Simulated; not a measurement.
# Spin-resolved density of states of MnS₂

MnS₂ (space group R3̄m, No. 166); a = 3.362 Å and c = 19.585 Å. An LDA calculation by the program (a plane-wave cutoff of 420 eV and 14 × 14 × 14 k-points); the density of states was taken on 20 × 20 × 20 k-points. Moments: Mn 2.7 μB, on a single atom of the cell; whether another order lies lower isn't shown here.

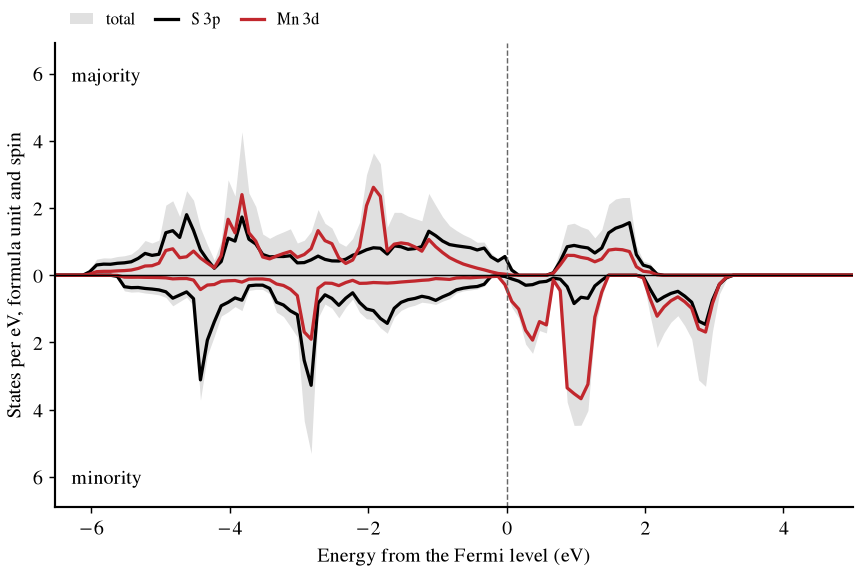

Filled majority states outnumber filled minority ones by 2.92 per formula unit: that is the net spin moment in μB. At the Fermi level the two spins have 0.50 (majority) and 0.49 (minority) states per eV and formula unit. Averaged over filled and empty states, the Mn 3d states of the two spins are centred at −2.3 and 0.2 eV, an exchange splitting of 2.5 eV. Counted by oxidation states the compound could be an insulator: the functional, the spins all set parallel and the symmetry of the cell can each close such a gap in a calculation.

Whether MnS₂ takes this structure at room conditions isn't tested here.

Cost of the run (SCF, fields at the nuclei and DOS, LDA, spin-polarised, MnS2, 3 atoms, k-mesh 14×14×14, cutoff 420 eV, dense mesh 20×20×20): 32 s of wall time on 8 threads of Arm Neoverse N1, shared host.
